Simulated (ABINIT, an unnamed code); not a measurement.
**SrTiO3 (Tausonite): bands and cutoff in G0W0 with ABINIT**

Aim: raise bands and screening cutoff together for SrTiO3 (Tausonite) and follow gap and time.

Program: ABINIT 10.8.3. Level of theory: PBE and many-body steps on it, plane waves. Results are calculated unless marked as measured.

## Step 1: Set-up

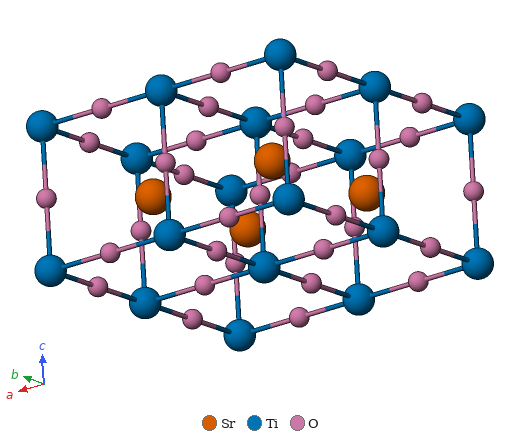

The cell as given, from a free direction (strontium orange, titanium blue, oxygen pink). 2×2×1 cells are drawn. Some periodic images of atoms are drawn too.

The cell and positions come from the Crystallography Open Database and are kept as given unless a step says otherwise.

## Step 2: Empty states on the mesh, 4×4×4 mesh, 562 bands

This step: ABINIT 10.8.3; DFT, PBE, plane waves, norm-conserving pseudopotentials.

The sums over transitions need many empty states on a uniform mesh; this step solves for them.

run.abi

```
acell 3*1.0 Angstrom
rprim 
  3.905280000000 0.000000000000 0.000000000000
  0.000000000000 3.905280000000 0.000000000000
  0.000000000000 0.000000000000 3.905280000000
ntypat 3
znucl 38 22 8
natom 5
typat 1 2 3 3 3
xred 
  0.500000000000 0.500000000000 0.500000000000
  0.000000000000 0.000000000000 0.000000000000
  0.500000000000 0.000000000000 0.000000000000
  0.000000000000 0.500000000000 0.000000000000
  0.000000000000 0.000000000000 0.500000000000
pp_dirpath "pseudos"
pseudos "Sr.upf, Ti.upf, O.upf"
ecut 38
ngkpt 4 4 4
nshiftk 1
shiftk 0 0 0
kptopt 1
chksymbreak 0
irdden 1
istwfk *1
nband 562
prtvol 0
optdriver 6
gwr_task "HDIAGO"
paral_kgb 0
occopt 1
indata_prefix "in"
outdata_prefix "out"
tmpdata_prefix "tmp"
```

The run is started by

```console
$ OMP_NUM_THREADS=1 mpirun -n 8 abinit run.abi > log
```

What it wrote:

```text
.Version 10.8.3 of ABINIT. v10.8.2 released Aug 2026.

 Symmetries : space group Pm -3 m (#221); Bravais cP (primitive cubic)
[... echo of the input left out ...]
== DATASET  1 ==================================================================
-   mpi_nproc: 8, omp_nthreads: 1 (-1 if OMP is not activated)

--- !DatasetInfo
iteration_state: {dtset: 1, }
dimensions: {natom: 5, nkpt: 10, mband: 562, nsppol: 1, nspinor: 1, nspden: 1, mpw: 4632, }
cutoff_energies: {ecut:  38.0, pawecutdg:  -1.0, }
[...]
Indirect band gap semiconductor
 Fundamental gap:     1.908 (eV)
   VBM:     6.925 (eV) at k: [ 5.0000E-01,  5.0000E-01,  5.0000E-01]
   CBM:     8.833 (eV) at k: [ 0.0000E+00,  0.0000E+00,  0.0000E+00]
 Direct gap:         2.263 (eV) at k: [ 0.0000E+00,  0.0000E+00,  0.0000E+00]

== END DATASET(S) ==============================================================
================================================================================

 -outvars: echo values of variables after computation  --------
           etotal      0.0000000000E+00
            nband         562
             nkpt          10
          spgroup         221
 [... the other variables as echoed above ...]

 Calculation completed.
```

The job ended after 3.5 min (8 MPI ranks of Arm Neoverse N1, shared host; peak memory 9.4 GiB; 28 min of CPU time).

This step gave:

- gap: 1.908 eV
- k of the valence top: 0.5, 0.5, 0.5
- k of the conduction bottom: 0, 0, 0
- least direct gap: 2.263 eV
- k points computed: 10
- lowest point of the top converged band, above the valence top: 233.8938 eV

On this mesh the gap is 1.908 eV.

The density comes from a self-consistent run that is not shown.

## Step 3: Screening, 4×4×4 mesh, 86 bands, screening to 114.3 eV

The RPA dielectric matrix is built and inverted for each q.

This step: RPA screening on PBE, plane waves, norm-conserving pseudopotentials.

run.abi, as its differences from that of step 2:

```diff
@@ -23,10 +23,11 @@
 chksymbreak 0
-irdden 1
 istwfk *1
-nband 562
-prtvol 0
-optdriver 6
-gwr_task "HDIAGO"
-paral_kgb 0
 occopt 1
+irdwfk 1
+optdriver 3
+nband 86
+ecuteps 4.2
+inclvkb 2
+awtr 1
+symchi 1
 indata_prefix "in"
```

What it wrote:

```text
.Version 10.8.3 of ABINIT. v10.8.2 released Aug 2026.

 Symmetries : space group Pm -3 m (#221); Bravais cP (primitive cubic)
[... echo of the input left out ...]
== DATASET  1 ==================================================================
-   mpi_nproc: 8, omp_nthreads: 1 (-1 if OMP is not activated)

--- !DatasetInfo
iteration_state: {dtset: 1, }
dimensions: {natom: 5, nkpt: 10, mband: 86, nsppol: 1, nspinor: 1, nspden: 1, mpw: 4632, }
cutoff_energies: {ecut:  38.0, pawecutdg:  -1.0, }
electrons: {nelect:   4.00000000E+01, charge:   0.00000000E+00, occopt:   1.00000000E+00, tsmear:   1.00000000E-02, }

 SCREENING: Calculation of the susceptibility and dielectric matrices

 Based on a program developped by R.W. Godby, V. Olevano, G. Onida, and L. Reining.
 Incorporated in ABINIT by V. Olevano, G.-M. Rignanese, and M. Torrent.
.Using double precision arithmetic ; gwpc =  8

[... cell and pseudopotentials left out ...]
--------------------------------------------------------------------------------

 ==== K-mesh for the wavefunctions ====
 Number of points in the irreducible wedge :    10
[... list of points left out ...]
 Together with 48 symmetry operations and time-reversal symmetry
 yields    64 points in the full Brillouin Zone.

 ==== Q-mesh for the screening function ====
 Number of points in the irreducible wedge :    10
[... list of points left out ...]
 Together with 48 symmetry operations and time-reversal symmetry
 yields    64 points in the full Brillouin Zone.

 setmesh: FFT mesh size selected  =    27x   27x   27
          total number of points  =        19683

 vcoul_init : cutoff-mode = AUXILIARY_FUNCTION
 q-points for optical limit:   1
     1)      0.000010    0.000020    0.000030

- screening: taking advantage of time-reversal symmetry
- Maximum band index for partially occupied states nbvw = 20
- Remaining bands to be divided among processors   nbcw = 66
- Number of bands treated by each node ~8

 Number of electrons calculated from density =   40.0000; Expected =   40.0000
 average of density, n =  0.099519
 r_s =    1.3387
 omega_plasma =   30.4305 [eV]

 calculating chi0 at frequencies [eV] :
  1    0.000000E+00    0.000000E+00
  2    0.000000E+00    3.043050E+01

--------------------------------------------------------------------------------
  q-point number  1        q = ( 0.000000, 0.000000, 0.000000) [r.l.u.]
--------------------------------------------------------------------------------
[... chi0 elements left out ...]
 For q-point:  0.000010 0.000020 0.000030
  dielectric constant =   6.4068
  dielectric constant without local fields =   6.7585

  Average fulfillment of the sum rule on Im[epsilon] for q-point    1 :     53.79  [%]
[... wings left out ...]
  q-point number  2        q = ( 0.250000, 0.000000, 0.000000) [r.l.u.]
--------------------------------------------------------------------------------
[... chi0 elements left out ...]
  Average fulfillment of the sum rule on Im[epsilon] for q-point    2 :     68.37  [%]

 [... 8 further q-points ...]
```

Wall time 50 s (8 MPI ranks); peak memory 1.5 GiB.

This step gave:

| Property | Result |
| --- | --- |
| ε∞ with local fields, on this mesh, along the program's q direction | 6.407 |
| the same without local fields | 6.758 |
| plasma frequency | 30.43 eV |
| plane waves in the screening matrix | 171 |

Local fields lower ε∞ by 5 %. On a Γ-centred mesh this coarse the value itself is usually too large, while a short band sum pulls it down.

## Step 4: 86 bands, 114.3 eV

The self-energy is evaluated for the states that the input lists, and the levels follow from it, in one-shot runs by the linearised quasiparticle equation.

This step: G0W0 on PBE, plane waves, norm-conserving pseudopotentials.

run.abi, as its differences from that of step 3:

```diff
@@ -26,8 +26,17 @@
 irdwfk 1
-optdriver 3
+optdriver 4
 nband 86
+gwcalctyp 0
+ecutsigx 38
+symsigma 1
+nkptgw 2
+kptgw 
+  0.5000000000 0.5000000000 0.5000000000
+  0.0000000000 0.0000000000 0.0000000000
+bdgw 
+  18 23
+  18 23
 ecuteps 4.2
-inclvkb 2
-awtr 1
-symchi 1
+irdscr 1
+ppmodel 1
 indata_prefix "in"
```

What it wrote:

```text
.Version 10.8.3 of ABINIT. v10.8.2 released Aug 2026.

 Symmetries : space group Pm -3 m (#221); Bravais cP (primitive cubic)
[... echo of the input left out ...]
== DATASET  1 ==================================================================
-   mpi_nproc: 8, omp_nthreads: 1 (-1 if OMP is not activated)

--- !DatasetInfo
iteration_state: {dtset: 1, }
dimensions: {natom: 5, nkpt: 10, mband: 86, nsppol: 1, nspinor: 1, nspden: 1, mpw: 4632, }
cutoff_energies: {ecut:  38.0, pawecutdg:  -1.0, }
electrons: {nelect:   4.00000000E+01, charge:   0.00000000E+00, occopt:   1.00000000E+00, tsmear:   1.00000000E-02, }

 SIGMA: Calculation of the GW corrections

 Based on a program developped by R.W. Godby, V. Olevano, G. Onida, and L. Reining.
 Incorporated in ABINIT by V. Olevano, G.-M. Rignanese, and M. Torrent.
.Using double precision arithmetic ; gwpc =  8

[... cell and pseudopotentials left out ...]
--------------------------------------------------------------------------------

 ==== K-mesh for the wavefunctions ====
 Number of points in the irreducible wedge :    10
[... list of points left out ...]
 Together with 48 symmetry operations and time-reversal symmetry
 yields    64 points in the full Brillouin Zone.

 ==== Q-mesh for screening function ====
 Number of points in the irreducible wedge :    10
[... list of points left out ...]
 Together with 48 symmetry operations and time-reversal symmetry
 yields    64 points in the full Brillouin Zone.

 vcoul_init : cutoff-mode = AUXILIARY_FUNCTION
 q-points for optical limit:   1
     1)      0.000010    0.000020    0.000030
 setmesh: FFT mesh size selected  =    45x   45x   45
          total number of points  =        91125

 Number of electrons calculated from density =   40.0000; Expected =   40.0000
 average of density, n =  0.099519
 r_s =    1.3387
 omega_plasma =   30.4305 [eV]

 === KS Band Gaps ===
  >>>> For spin  1
   Minimum direct gap =   2.2628 [eV], located at k-point      :   0.0000  0.0000  0.0000
   Fundamental gap    =   1.9077 [eV], Top of valence bands at :   0.5000  0.5000  0.5000
                                       Bottom of conduction at :   0.0000  0.0000  0.0000
 SIGMA fundamental parameters:
 PLASMON POLE MODEL  1
 number of plane-waves for SigmaX                 4457
 number of plane-waves for SigmaC and W            171
 number of plane-waves for wavefunctions          4457
 number of bands                                    86
 number of independent spin polarizations            1
 number of spinorial components                      1
 number of k-points in IBZ                          10
 number of q-points in IBZ                          10
 number of symmetry operations                      48
 number of k-points in BZ                           64
 number of q-points in BZ                           64
 number of frequencies for dSigma/dE                 9
 frequency step for dSigma/dE [eV]                0.25
 number of omega for Sigma on real axis              0
 max omega for Sigma on real axis  [eV]           0.00
 zcut for avoiding poles [eV]                     0.10

 EPSILON^-1 parameters (SCR file):
 dimension of the eps^-1 matrix on file            171
 dimension of the eps^-1 matrix used               171
 number of plane-waves for wavefunctions          4457
 number of bands                                    86
 number of q-points in IBZ                          10
 number of frequencies                               2
 number of real frequencies                          1
 number of imag frequencies                          1

 matrix elements of self-energy operator (all in [eV])

 Perturbative Calculation

--- !SelfEnergy_ee
iteration_state: {dtset: 1, }
kpoint     : [   0.500,    0.500,    0.500, ]
spin       : 1
KS_gap     :    4.517
QP_gap     :    6.505
Delta_QP_KS:    1.989
data: !SigmaeeData |
     Band     E0 <VxcDFT>   SigX SigC(E0)      Z dSigC/dE  Sig(E)    E-E0       E
       18   6.925 -20.195 -25.189   5.142   0.771  -0.298 -20.080   0.115   7.040
       19   6.925 -20.195 -25.189   5.142   0.771  -0.298 -20.080   0.115   7.040
       20   6.925 -20.195 -25.189   5.142   0.771  -0.298 -20.080   0.115   7.040
       21  11.442 -21.983 -12.959  -6.198   0.744  -0.344 -19.880   2.103  13.545
       22  11.442 -21.983 -12.959  -6.198   0.744  -0.344 -19.880   2.103  13.545
       23  11.442 -21.983 -12.959  -6.198   0.744  -0.344 -19.880   2.103  13.545

--- !SelfEnergy_ee
iteration_state: {dtset: 1, }
kpoint     : [   0.000,    0.000,    0.000, ]
spin       : 1
KS_gap     :    2.263
QP_gap     :    3.910
Delta_QP_KS:    1.648
data: !SigmaeeData |
     Band     E0 <VxcDFT>   SigX SigC(E0)      Z dSigC/dE  Sig(E)    E-E0       E
[...]
21   8.833 -18.883 -11.450  -5.207   0.784  -0.276 -17.138   1.745  10.578
       22   8.833 -18.883 -11.450  -5.207   0.784  -0.276 -17.138   1.745  10.578
       23   8.833 -18.883 -11.450  -5.207   0.784  -0.276 -17.138   1.745  10.578

== END DATASET(S) ==============================================================
================================================================================

 -outvars: echo values of variables after computation  --------
           etotal      0.0000000000E+00
            nband          86
             nkpt          10
          spgroup         221
 [... the other variables as echoed above ...]

 Calculation completed.
```

The job ended after 10 s (8 MPI ranks; peak memory 1.7 GiB).

This step gave:

* G0W0 gap on the points computed: 3.538 eV
* starting gap on the mesh: 1.908 eV
* k of the valence top: 0.5, 0.5, 0.5
* k of the conduction bottom: 0, 0, 0
* Z at the valence top: 0.771
* Z at the conduction bottom: 0.784
* least direct G0W0 gap on the computed points: 3.910 eV

The gap on the mesh goes from 1.91 eV to 3.54 eV, a correction of +1.63 eV.

## Step 5: Screening, 4×4×4 mesh, 238 bands, screening to 212.2 eV

This step: RPA screening on PBE, plane waves, norm-conserving pseudopotentials.

run.abi, as its differences from that of step 4:

```diff
@@ -26,17 +26,8 @@
 irdwfk 1
-optdriver 4
-nband 86
-gwcalctyp 0
-ecutsigx 38
-symsigma 1
-nkptgw 2
-kptgw 
-  0.5000000000 0.5000000000 0.5000000000
-  0.0000000000 0.0000000000 0.0000000000
-bdgw 
-  18 23
-  18 23
-ecuteps 4.2
-irdscr 1
-ppmodel 1
+optdriver 3
+nband 238
+ecuteps 7.8
+inclvkb 2
+awtr 1
+symchi 1
 indata_prefix "in"
```

What it wrote:

```text
.Version 10.8.3 of ABINIT. v10.8.2 released Aug 2026.

 Symmetries : space group Pm -3 m (#221); Bravais cP (primitive cubic)
[... echo of the input left out ...]
== DATASET  1 ==================================================================
-   mpi_nproc: 8, omp_nthreads: 1 (-1 if OMP is not activated)

--- !DatasetInfo
iteration_state: {dtset: 1, }
dimensions: {natom: 5, nkpt: 10, mband: 238, nsppol: 1, nspinor: 1, nspden: 1, mpw: 4632, }
cutoff_energies: {ecut:  38.0, pawecutdg:  -1.0, }
electrons: {nelect:   4.00000000E+01, charge:   0.00000000E+00, occopt:   1.00000000E+00, tsmear:   1.00000000E-02, }

 SCREENING: Calculation of the susceptibility and dielectric matrices

 Based on a program developped by R.W. Godby, V. Olevano, G. Onida, and L. Reining.
 Incorporated in ABINIT by V. Olevano, G.-M. Rignanese, and M. Torrent.
.Using double precision arithmetic ; gwpc =  8

[... cell and pseudopotentials left out ...]
--------------------------------------------------------------------------------

 ==== K-mesh for the wavefunctions ====
 Number of points in the irreducible wedge :    10
[... list of points left out ...]
 Together with 48 symmetry operations and time-reversal symmetry
 yields    64 points in the full Brillouin Zone.

 ==== Q-mesh for the screening function ====
 Number of points in the irreducible wedge :    10
[... list of points left out ...]
 Together with 48 symmetry operations and time-reversal symmetry
 yields    64 points in the full Brillouin Zone.

 setmesh: FFT mesh size selected  =    30x   30x   30
          total number of points  =        27000

 vcoul_init : cutoff-mode = AUXILIARY_FUNCTION
 q-points for optical limit:   1
     1)      0.000010    0.000020    0.000030

- screening: taking advantage of time-reversal symmetry
- Maximum band index for partially occupied states nbvw = 20
- Remaining bands to be divided among processors   nbcw = 218
- Number of bands treated by each node ~27

 Number of electrons calculated from density =   40.0000; Expected =   40.0000
 average of density, n =  0.099519
 r_s =    1.3387
 omega_plasma =   30.4305 [eV]

 calculating chi0 at frequencies [eV] :
  1    0.000000E+00    0.000000E+00
  2    0.000000E+00    3.043050E+01

--------------------------------------------------------------------------------
  q-point number  1        q = ( 0.000000, 0.000000, 0.000000) [r.l.u.]
--------------------------------------------------------------------------------
[... chi0 elements left out ...]
 For q-point:  0.000010 0.000020 0.000030
  dielectric constant =   6.3893
  dielectric constant without local fields =   6.7766

  Average fulfillment of the sum rule on Im[epsilon] for q-point    1 :     78.78  [%]
[... wings left out ...]
  q-point number  2        q = ( 0.250000, 0.000000, 0.000000) [r.l.u.]
--------------------------------------------------------------------------------
[... chi0 elements left out ...]
  Average fulfillment of the sum rule on Im[epsilon] for q-point    2 :     85.50  [%]

 [... 8 further q-points ...]
```

The job ended after 4.7 min (8 MPI ranks; peak memory 2.8 GiB).

This step gave:

```yaml
eps_infinity_with_local_fields_on_this_mesh_along_the_program_s_q_direction: 6.389
the_same_without_local_fields: 6.777
plasma_frequency: 30.43 eV
plane_waves_in_the_screening_matrix: 437
```

[end of part 1 of 2]

[Paths, hosts, dates, memory and timing lines, banners, echoed tables and standing remarks are left out of the program output.]

[Logs are printed without paths, hosts, clocks, repeated set-up lines and the standing remarks that a program may print on its own settings, such as how far it seeks lower states.]

[Runs of the session that timed out or met a known fault of the program may be left out.]

[Hosts, paths, dates, database ids (printed as entryN), source tags and the programs' standing remarks are cut or masked in the printed files.]

[G0W0 gaps are taken among the corrected bands and points alone; a level outside them can change the order at an edge.]

[Where the unnamed code stands beside ABINIT at settings called matched, ABINIT's density can come from a denser mesh and the files from another edition; pairs whose starting gaps differed by over 0.03 eV were left out, so agreement reads better than it is.]
